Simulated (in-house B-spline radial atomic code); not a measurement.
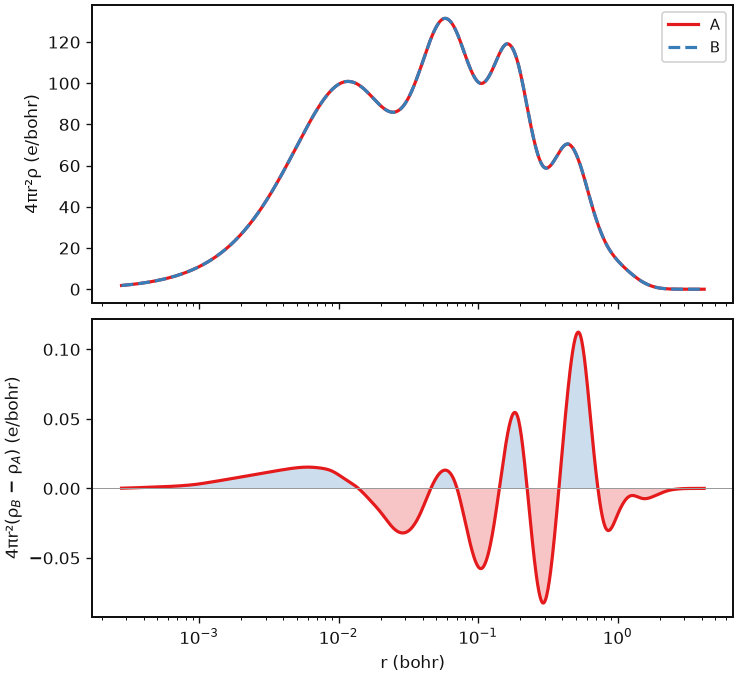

Hf⁸⁺ (Z = 72, 64 electrons) in [Kr] 4d10 4f13 5s2 5p3 (high spin) was computed by two methods: B3LYP; HSE06. Both runs are scalar-relativistic, spin-polarised and spherical. Computed with an in-house B-spline radial code.

The plot shows both radial densities and the radial density of run B less that of run A; on the logarithmic r axis, areas aren't charges.

A is B3LYP and B is HSE06.

**How do the two densities differ?**

B holds 0.026 electrons more than A where the difference is positive (most at r = 0.52 bohr) and as many fewer where it is negative (most at r = 0.29 bohr), out of 64 electrons.

Run times: of two timed runs behind this, the shorter took 0.73 s of wall time and the longer 2.1 s, on one thread (processor not recorded).
